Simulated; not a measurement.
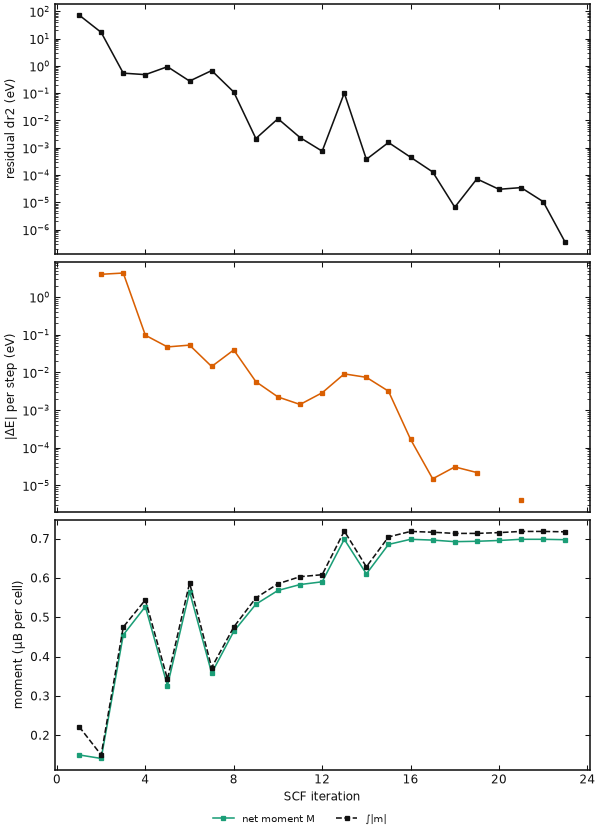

The plot shows the SCF iterations of a calculation: density residual dr2, step-to-step change of the Harris–Foulkes energy, magnetic moments. Energy differences below 3 × 10⁻⁶ eV aren't drawn. dr2 is the charge part; the magnetisation has a residual of its own.

CeAl₃Cu (5 atoms in the cell), run with an electronic-structure code.

```
crystal:
  lattice:
    - [-2.1194196376, 2.1194196376, 5.2913034462]
    - [2.1194196376, -2.1194196376, 5.2913034462]
    - [2.1194196376, 2.1194196376, -5.2913034462]
  atoms:
    - { symbol: Al, position: [0.3927596118, 0.3927596118, 0.0] }
    - { symbol: Al, position: [0.2347716962, 0.7347716962, 0.5] }
    - { symbol: Al, position: [0.7347716962, 0.2347716962, 0.5] }
    - { symbol: Ce, position: [0.9841646033, 0.9841646033, 0.0], spin: 1.0 }
    - { symbol: Cu, position: [0.6178223724, 0.6178223724, 0.0] }
basis:
  ecutwfc: 420
  ecutrho_ratio: 4
kpoints:
  mp_grid: { grid: [10, 10, 10] }
hamiltonian:
  xc: pbesol
  hubbard: { sites: [{ species: Cu, l: d, u_eff: 4.0 }], double_counting: amf }
scf:
  occupations: { method: gaussian, width: 0.05 }
  eigensolver: { kind: davidson }
output:
  forces: true
  stress: true
magnetization:
  spin_polarized: true
```

Launched with:
```bash
dft run input.yaml --threads 4 --pin off --max-ram 7168MiB --backend cpu --events-out ev --progress --plain --runs-dir out
```

How did this run end?

Answer. It did not finish: the time limit cut it off after 23 iterations. The residual is still falling at the last step (down to 3 × 10⁻⁷). The program keeps the magnetisation out of the quasi-Newton mixer until iteration 11 and then restarts the mixer with it.

How do the moments develop?

Answer. The net moment goes from 0.1 to 0.7 μB per cell, though in an unconverged run this needn't be final.

Cost: the run behind this (5 atoms in its input) was stopped at its time limit after 45 s of wall time on 4 threads of Arm Neoverse V2, with a peak memory of 0.63 GiB. The host was shared, and the program was a development build.
